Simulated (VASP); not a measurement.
# The band structure of YSb, by element

YSb (space group Fm3̄m, No. 225); a = 6.081 Å. An LDA calculation by VASP (11 × 11 × 11 k-points). The size of the dots shows how much of each state lies on each element, as shares of the weight projected on atoms.

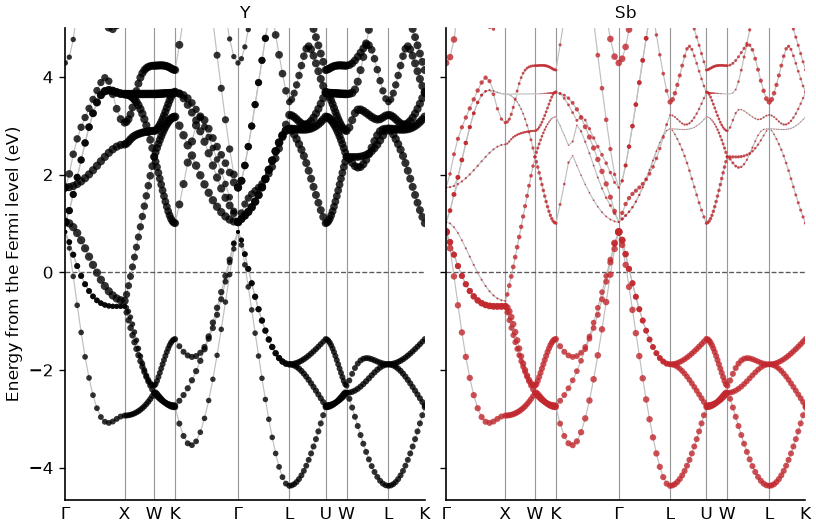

Within 0.3 eV of the Fermi level the states on these lines have 58 % of their weight on Y and 42 % on Sb. Spin–orbit coupling is left out; with Sb in the crystal it would split and shift some of these bands, gaps included.

Run time: 1.8 min on 2 MPI ranks of AMD EPYC 7R43 (Zen 3), shared host (VASP, SCF and bands, LDA, YSb, 2 atoms, k-mesh 11×11×11, cutoff 400 eV).
